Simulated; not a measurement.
## Si3N4 (P6_3/m):Ge_Si, thermodynamic levels from a 126-atom cell

Charge states of Ge_Si in Si3N4 (P6_3/m), set against the band edges. Model: a cell of 126 host atoms with 1 Si taken out and 1 Ge put in.

Calculated with an electronic-structure code; place-levels on PBEsol runs: charge-transition levels and formation energies with image-charge correction and potential alignment at the atomic sites; PAW set soft_1.

## Step 1: Set-up

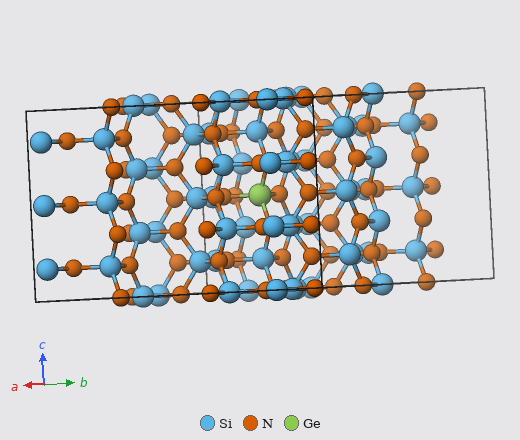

The starting structure, seen slightly off an axis (silicon blue, nitrogen orange, germanium green). Some periodic images of atoms are drawn too.

The cell holds 126 atoms: 53 Si, 72 N and 1 Ge. Cell: a = 13.206 Å, b = 13.206 Å, c = 8.731 Å, α = 90.0°, β = 90.0°, γ = 120.0°. It derives from Si3N4 (space group P6_3/m). Nearest the centre at fractional (0.353, 0.473, 0.583): Ge44 at 0.00 Å, N62 at 1.73 Å, N113 at 1.74 Å, N71 at 1.74 Å, N67 at 1.74 Å, Si86 at 2.91 Å, Si2 at 2.91 Å, Si56 at 3.00 Å.

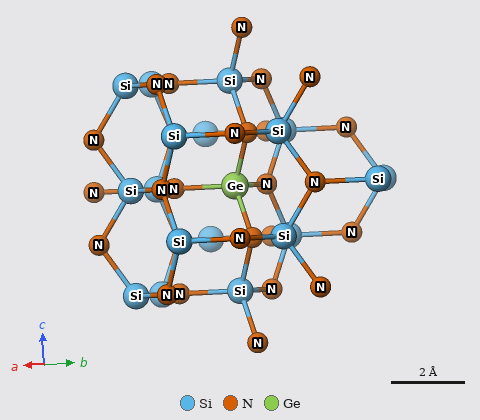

The atoms within 5 Å of the centre.

Known beforehand: the electronic dielectric constant, (4.29, 4.29, 4.37), and the static one, (8.29, 8.29, 8.25), from a response run on this crystal (DFPT, PBEsol) at that run's own cell.

The cell's shortest repeat is 8.7 Å.

## Step 2: The runs of each charge state

Levels follow from differences of total energies between charge states, each relaxed by itself.

Random displacements of about 0.05 Å break the site symmetry at the start, so that the relaxation can reach a distorted minimum if there is one. Forces are taken at one point at (¼, ¼, ¼). The cell holds 1 electron more than the neutral one, with a uniform background that keeps it neutral on the whole. The electron count is odd, so at least one spin is unpaired; this run locks the moment at 1 μB.

The sampling was tested on the host first: at the k-points planned (1x1x1 shifted 0.25 0.25 0.25) its energy lies 0.000 eV an atom from the dense-mesh value, under the bound of 0.02 eV set for this test; that bounds the host's error, not the defect's.

One of the inputs; charge, spin and start change from state to state.

Input file qm1_M1.relax/input.yaml:

```yaml
crystal:
  lattice:
    - [11.43668588, 6.60297367, 0.0]
    - [-11.43668588, 6.60297367, 0.0]
    - [0.0, 0.0, 2.91025578]
  atoms:
    - { symbol: Si, position: [0.01950046, 0.80655545, 0.75] }
    - { symbol: Si, position: [0.3528338, 0.47322211, 0.75] }
    - { symbol: Si, position: [0.68616713, 0.13988878, 0.75] }
    - { symbol: Si, position: [0.21294502, 0.01950046, 0.25] }
    - { symbol: Si, position: [0.54627835, 0.68616713, 0.25] }
    - { symbol: Si, position: [0.87961168, 0.3528338, 0.25] }
    - { symbol: Si, position: [0.13988878, 0.45372165, 0.25] }
    - { symbol: Si, position: [0.47322211, 0.12038832, 0.25] }
    - { symbol: Si, position: [0.80655545, 0.78705498, 0.25] }
    - { symbol: Si, position: [0.19344455, 0.21294502, 0.75] }
    - { symbol: Si, position: [0.52677789, 0.87961168, 0.75] }
    - { symbol: Si, position: [0.86011122, 0.54627835, 0.75] }
    - { symbol: Si, position: [0.12038832, 0.6471662, 0.75] }
    - { symbol: Si, position: [0.45372165, 0.31383287, 0.75] }
    - { symbol: Si, position: [0.78705498, 0.98049954, 0.75] }
    - { symbol: Si, position: [0.31383287, 0.86011122, 0.25] }
    - { symbol: Si, position: [0.6471662, 0.52677789, 0.25] }
    - { symbol: Si, position: [0.98049954, 0.19344455, 0.25] }
    - { symbol: "N", position: [0.0, 0.66666667, 0.75] }
    - { symbol: "N", position: [0.33333333, 0.33333333, 0.75] }
    - { symbol: "N", position: [0.66666667, 0.0, 0.75] }
    - { symbol: "N", position: [0.0, 0.33333333, 0.25] }
    - { symbol: "N", position: [0.33333333, 0.0, 0.25] }
    - { symbol: "N", position: [0.66666667, 0.66666667, 0.25] }
    - { symbol: "N", position: [0.21345843, 0.45653274, 0.75] }
    - { symbol: "N", position: [0.54679176, 0.12319941, 0.75] }
    - { symbol: "N", position: [0.8801251, 0.78986608, 0.75] }
    - { symbol: "N", position: [0.09025902, 0.8801251, 0.25] }
    - { symbol: "N", position: [0.42359235, 0.54679176, 0.25] }
    - { symbol: "N", position: [0.75692569, 0.21345843, 0.25] }
    - { symbol: "N", position: [0.12319941, 0.57640765, 0.25] }
    - { symbol: "N", position: [0.45653274, 0.24307431, 0.25] }
    - { symbol: "N", position: [0.78986608, 0.90974098, 0.25] }
    - { symbol: "N", position: [0.21013392, 0.09025902, 0.75] }
    - { symbol: "N", position: [0.54346726, 0.75692569, 0.75] }
    - { symbol: "N", position: [0.87680059, 0.42359235, 0.75] }
    - { symbol: "N", position: [0.1198749, 0.21013392, 0.25] }
    - { symbol: "N", position: [0.45320824, 0.87680059, 0.25] }
    - { symbol: "N", position: [0.78654157, 0.54346726, 0.25] }
    - { symbol: "N", position: [0.24307431, 0.78654157, 0.75] }
    - { symbol: "N", position: [0.57640765, 0.45320824, 0.75] }
    - { symbol: "N", position: [0.90974098, 0.1198749, 0.75] }
  supercell: [1, 1, 3]
  defects: [{ substitution: { at: 43, symbol: Ge } }]
total_charge: -1
basis:
  ecutwfc: 420
  xc_grid: 2
hamiltonian:
  xc: pbesol
  pseudopotentials: { kind: paw, paw: { folder: soft_1 }, xc_functional: pbe }
kpoints:
  mp_grid: { grid: [1, 1, 1], shift: [0.25, 0.25, 0.25] }
magnetization:
  spin_polarized: true
  initial_magnetization: 1
  spin_locking: { lock_magnetization: hard }
scf:
  occupations: { method: fixed }
  max_iter: 80
output:
  forces: true
  charged_corrections: { epsilon: [4.29, 4.29, 4.37], static_epsilon: [8.29, 8.29, 8.25] }
relax:
  f_tol: 0.02
  max_steps: 80
  random_displacement: { amplitude: 0.05, seed: 550 }
checkpoint:
  write: "../qm1_M1.relax.run"
  compress: false
  write_wavefunctions: true
  write_every: 100000
```

Run with:

```console
> dft run input.yaml --threads 8 --pin off --max-ram 22609MiB --backend cpu --events-out ev --progress --plain --runs-dir out
```

The relaxed structure is kept and the sampling changed to a 2×2×2 shifted mesh.

The run of this state that the levels use, under PBEsol:

Input file qm1_M1.point/input.yaml:

```yaml
crystal:
  checkpoint: "../qm1_M1.relax.run"
  host: checkpoint
total_charge: -1
basis:
  ecutwfc: 420
  xc_grid: 2
hamiltonian:
  xc: pbesol
  pseudopotentials: { kind: paw, paw: { folder: soft_1 }, xc_functional: pbe }
kpoints:
  mp_grid: { grid: [2, 2, 2], shift: [0.5, 0.5, 0.5] }
magnetization:
  spin_polarized: true
  initial_magnetization: 1
  spin_locking: { lock_magnetization: hard }
scf:
  occupations: { method: fermi_dirac, width: 0.01 }
  max_iter: 80
output:
  forces: true
  eigenvalues: true
  charged_corrections:
    epsilon: [4.29, 4.29, 4.37]
    static_epsilon: [8.29, 8.29, 8.25]
    defect_position: [0.352834, 0.473222, 0.583333]
  eigenstates: { localisation: true }
  populations: true
  efg: {}
  band_densities: [{ bands: [v1, v1] }, { bands: [c1, c1] }]
  write_density: true
  write_potential: true
  volumetric_format: npy
checkpoint:
  read: "../qm1_M1.relax.run"
  write: "../qm1_M1.point.run"
  compress: false
  write_wavefunctions: false
  write_every: 100000
```

Relaxations under PBEsol at one point at (¼, ¼, ¼); times on 8 threads of Arm Neoverse V2, shared host:

| charge | moment (μB) | occupations | outcome | steps | largest displacement against the far atoms (Å) | time |
| --- | --- | --- | --- | --- | --- | --- |
| −1 | 1 | fixed | converged | 11 | 0.21 | 6.2 min |
| 0 | 0 | fixed | converged | 5 | 0.09 | 89 s |
| +1 | 1 | fixed | converged | 5 | 0.09 | 4 min |

Single points under PBEsol at a 2×2×2 shifted mesh; times on 8 threads of Arm Neoverse V2, shared host:

| charge | moment (μB) | occupations | outcome | time |
| --- | --- | --- | --- | --- |
| −1 | 1 | fermi-dirac | converged | 5.9 min |
| 0 | 0 | fermi-dirac | converged | 2 min |
| +1 | 1 | fermi-dirac | converged | 5.7 min |

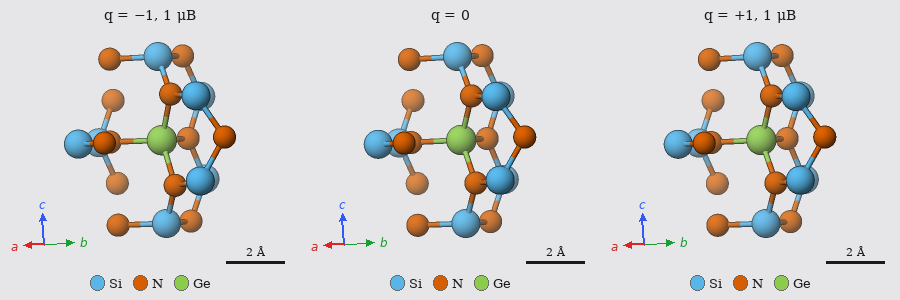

The structures near the centre after relaxation with PBEsol, by charge.

Distances (Å) from Ge44 to the nearest atoms after relaxation with PBEsol:

| charge | moment (μB) | 1. | 2. | 3. | 4. | 5. | 6. |
| --- | --- | --- | --- | --- | --- | --- | --- |
| −1 | 1 | N 1.89 | N 1.89 | N 1.90 | N 1.90 | Si 2.92 | Si 2.93 |
| 0 | 0 | N 1.82 | N 1.82 | N 1.82 | N 1.83 | Si 2.93 | Si 2.93 |
| +1 | 1 | N 1.82 | N 1.82 | N 1.82 | N 1.83 | Si 2.93 | Si 2.93 |

## Step 3: Levels against the band edges, PBEsol

A charged cell interacts with its images and the background, and its potential has another zero than the host's. place-levels removes the first by a point-charge model, screened by the static dielectric constant since the ions have relaxed around the charge, and the second by comparing potentials at atoms far from the defect.

The host is a run of the defect-free crystal in the same cutoffs, grids and k-points, so that basis and sampling errors cancel in part in the differences. Its band edges come from a run of the primitive cell that searches the zone for them. The host is run in a cell of 42 atoms on a matching mesh. Chemical potentials are energies per atom of Si (diamond) and Ge (diamond), run with the same functional and cutoff.

Input file levels.point.yaml:

```yaml
host:
  run: host.point.run
  levels_from: { run: edges.point.run }
states: [qm1_M1.point.run, q0.point.run, qp1_M1.point.run]
geometry_from:
  qm1_M1.point.run: qm1_M1.relax.run
  q0.point.run: q0.relax.run
  qp1_M1.point.run: qp1_M1.relax.run
  host.point.run: host.relax.run
chemical_potentials:
  Si:
    energy: -621.49341
    dataset: <sha256 of the dataset>
  Ge:
    energy: -4253.503085
    dataset: "<sha256 of the dataset>"
epsilon: [4.29, 4.29, 4.37]
static_epsilon: [8.29, 8.29, 8.25]
vertical:
  - { from: qm1_M1.point.run, to: qm1_M1.point_neutral.run }
  - { from: qp1_M1.point.run, to: qp1_M1.point_neutral.run }
```

Run with:

```console
> dft place-levels levels.point.yaml -- --threads 8 --pin off --max-ram 22609MiB
```

Numbers of over 12 decimals in the logs are rounded to 6 here.

The program printed:

```text
[... repeated set-up lines and file paths are left out, and long positions are rounded to six places ...]
(+1/0) 0.000 eV above the valence edge (-0.280 eV without the band-filling correction), 4.186 eV under the conduction edge
(0/-1) 4.423 eV above the valence edge (+4.537 eV without the band-filling correction), in the conduction band
formation energy of charge +1: +2.572 eV with the Fermi level at the valence edge
formation energy of charge 0: +2.572 eV with the Fermi level at the valence edge
formation energy of charge -1: +6.995 eV with the Fermi level at the valence edge
vertical -1 to 0: no energy, since no alignment is typed
  the change from vertical[0].from (qm1_M1.point.run) to vertical[0].to (qm1_M1.point_neutral.run): by its potential at epsilon [4.29, 4.29, 4.37] it stands at 0.371 0.502 0.576, with an rms radius of about 3.1 Å (2.0 1.6 1.7 Å across the planes of the cell's [...]
vertical +1 to 0: no energy, since no alignment is typed
  the change from vertical[1].from (qp1_M1.point.run) to vertical[1].to (qp1_M1.point_neutral.run): by its potential at epsilon [4.29, 4.29, 4.37] it is spread over the cell along a vector, with an rms radius of about 8.5 Å (5.3 5.2 4.2 Å across the planes of [...]
  edges by pbesol of host.levels_from (edges.point.run), its mesh sampled to repeats of 26.19 Å (the valence edge +0.130 eV and the conduction edge -0.336 eV from those of the host's own run), gap 4.186 eV; the host is sampled to repeats of 26.41 Å
  the defect's cells are sampled to repeats of 26.41 Å, like sampling
  charge +1: -64601.6686 eV with its correction of +0.190 eV, at epsilon [8.29, 8.29, 8.25], aligned at sites: -0.0282 eV, mean over 89 atomic sites at or beyond 4.37 Å from the defect at [0.3528, 0.4732, 0.5833], with +0.000344 for the charge's moments and [...]
  states[2] (qp1_M1.point.run): levels filled in part (TS 0.002 eV): its energy is of no whole electron's
  charge 0: +0.000 eV for its dipole among its images, +0.000 omitted
  charge -1: -64581.1683 eV with its correction of +0.117 eV, at epsilon [8.29, 8.29, 8.25], aligned at sites: +0.1011 eV, mean over 89 atomic sites at or beyond 4.37 Å from the defect at [0.3528, 0.4732, 0.5833], with +0.009230 for the charge's moments and [...]
  of states[2] (qp1_M1.point.run): it parts from the run at its places by a charge that spreads by about 4.2 Å along one vector (1.5 Å or more is wide), by its potential at epsilon [4.29, 4.29, 4.37], taken for that of held ions (one typed too small widens [...]
  of states[0] (qm1_M1.point.run): it parts from the run at its places by a charge that spreads by about 1.7 Å along one vector (1.5 Å or more is wide), by its potential at epsilon [4.29, 4.29, 4.37], taken for that of held ions (one typed too small widens [...]
  of vertical[0].from (qm1_M1.point.run): its displacements don't fall off away from the defect: farther atoms stand 0.016 Å off the host's places. [...]
  of vertical[0].to (qm1_M1.point_neutral.run): its displacements don't fall off away from the defect: farther atoms stand 0.016 Å off the host's places. [...]
  vertical[1].from (qp1_M1.point.run): levels filled in part (TS 0.002 eV): its energy is of no whole electron's
  of vertical[1].from (qp1_M1.point.run): its moments are held at its close (magnetization.spin_locking), by a field of 0.011 eV a Bohr magneton, and its energy and levels are of the state that this holds: a run that lets them go can end lower; [...]
```

It took 0.45 s on 8 threads of Arm Neoverse V2, shared host.

Levels between the charges placed, in eV above the valence top:

|  | gap (eV) | (+1/0) | (0/−1) |
| --- | --- | --- | --- |
| PBEsol | 4.19 | 0.00 | 4.42 |

Corrections by state:

| charge | moment (μB) | image terms and alignment (eV) | band filling (eV) | ε used | over the lowest of its charge, as the program ranks them, band filling apart (eV) |
| --- | --- | --- | --- | --- | --- |
| +1 | 1.0 | 0.190 | -0.280 | principal values (8.25, 8.29, 8.29) | 0.000 |
| 0 | 0.0 | 0.000 | - | - | 0.000 |
| −1 | 1.0 | 0.117 | -0.114 | principal values (8.25, 8.29, 8.29) | 0.000 |

The charged structures listed were also run neutral, and place-levels reads from each pair, by the potential or the spins, how wide the charge is by which they differ; that can be the carrier of either run.

| charge | rms radius (Å) | spread where it is widest against the cell (Å) | wide from (Å) | reading |
| --- | --- | --- | --- | --- |
| +1 | 8.5 | 4.22 | 1.51 | wide |
| −1 | 3.1 | 1.72 | 1.51 | wide |

The neutral runs of these pairs need not share the spin of the lowest neutral state, and very wide values only mean spread over the cell.

From the program's caveats on the states, each cut to its opening words:

- charge +1 (1 μB): it parts from the run at its places by a charge that spreads by about 4.2 Å along one vector (1.5 Å or more is wide), by its potential at epsilon [4.29, 4.29, [...]
- charge +1 (1 μB): a band-filling correction moves a carrier to the host's band edge, which changes its energy by -0.280 eV
- charge +1 (1 μB): its moments are held at its close (magnetization.spin_locking), by a field of 0.011 eV a Bohr magneton, and its energy and levels are of the state that this [...]
- charge −1 (1 μB): it parts from the run at its places by a charge that spreads by about 1.7 Å along one vector (1.5 Å or more is wide), by its potential at epsilon [4.29, 4.29, [...]
- charge −1 (1 μB): a band-filling correction moves a carrier to the host's band edge, which changes its energy by -0.114 eV
- charge −1 (1 μB): its displacements don't fall off away from the defect: farther atoms stand 0.016 Å off the host's places

Formation energies (eV), elemental references (Δμ(Si) = 0.00 eV, Δμ(Ge) = 0.00 eV):

| charge | Fermi level at the valence top | at the conduction bottom |
| --- | --- | --- |
| +1 | 2.57 | 6.76 |
| 0 | 2.57 | 2.57 |
| −1 | 6.99 | 2.81 |

## Step 4: Effect of the sampling

The relaxations' own energies give the levels at their sampling, for comparison.

Input file levels.relax_mesh.yaml:

```yaml
host:
  run: host.relax.run
  levels_from: { run: edges.relax.run }
states: [qm1_M1.relax.run, q0.relax.run, qp1_M1.relax.run]
chemical_potentials:
  Si:
    energy: -621.49341
    dataset: <sha256 of the dataset>
  Ge:
    energy: -4253.503085
    dataset: "<sha256 of the dataset>"
```

Run with:

```console
> dft place-levels levels.relax_mesh.yaml -- --threads 8 --pin off --max-ram 22609MiB
```

The program printed:

```text
[...]
formation energy of charge +1: +2.572 eV with the Fermi level at the valence edge
formation energy of charge 0: +2.572 eV with the Fermi level at the valence edge
formation energy of charge -1: +6.997 eV with the Fermi level at the valence edge
  edges by pbesol of host.levels_from (edges.relax.run), its mesh sampled to repeats of 26.19 Å (the valence edge +0.231 eV and the conduction edge -0.359 eV from those of the host's own run), gap 4.186 eV; the host is sampled to repeats of 15.83 Å
[... the lines on each state left out ...]
```

Elapsed: 0.15 s, on 8 threads.

Levels between neighbouring charges, in eV above the valence top:

|  | gap (eV) | (+1/0) | (0/−1) |
| --- | --- | --- | --- |
| one point at (¼, ¼, ¼) | 4.19 | 0.00 | 4.43 |
| a 2×2×2 shifted mesh | 4.19 | 0.00 | 4.42 |

Going from one point at (¼, ¼, ¼) to a 2×2×2 shifted mesh moves formation energies against the elements by up to 0.00 eV; band-filling terms, which differ between samplings, are in these energies.

## Step 5: Outcome

| Quantity | Value |
| --- | --- |
| gap of the host | 4.19 eV (PBEsol) |
| level (plus 1/0) | 0.00 eV above the valence top (-0.28 eV above the valence top without the band-filling term) |
| level (0/minus 1) | 4.42 eV above the valence top, past the conduction bottom (4.54 eV above the valence top without the band-filling term) |
| lowest of the charges placed, just above the valence top (0.02 eV) | 0 |
| lowest of the charges placed, just below the conduction bottom (0.02 eV) | 0 |
| lowest formation energy at mid-gap of the charges run, elemental references | 2.57 eV |

**Reading.** Of the charges placed (−1, 0 and +1), 0 is the lowest from 0.02 eV above the valence top to 0.02 eV below the conduction bottom, a gap of 4.19 eV. States placed: +1 at 1 μB; 0 at 0 μB; −1 at 1 μB. Other spin states or structures, where not listed, weren't placed. The program finds carriers beyond a band edge of the host and adds a band-filling term at charge −1 (-0.11 eV) and +1 (-0.28 eV); steps to such a charge show no bound level, and a defect level inside a band would be read the same way. Ge is taken at its element; compounds, which aren't counted here, bound the chemical potentials and would shift these formation energies. Going from one point at (¼, ¼, ¼) to a 2×2×2 shifted mesh moves formation energies against the elements by up to 0.00 eV; band-filling terms, which differ between samplings, are in these energies. What this leaves open: the images are only 8.7 Å apart; PBEsol makes the gap too small and tends to spread out bound carriers; where a gas molecule sets a chemical potential or the host's formation energy, its binding is uncorrected.

[Logs are printed without paths, hosts, clocks, repeated set-up lines and the standing remarks that a program may print on its own settings, such as how far it seeks lower states.]

[Hosts, paths, dates, database ids (printed as entryN), source tags and the programs' standing remarks are cut or masked in the printed files.]

[Where a table of states has a column of steps, it counts the stored structures, which are thinned; the runs took as many ionic steps or more.]

[A defect's name tells the site on which it was built; relaxed atoms can leave that site.]

[For some hosts the program warned that the k-mesh of the response run may be too coarse for force constants and the static dielectric constant; such warnings are not shown here.]
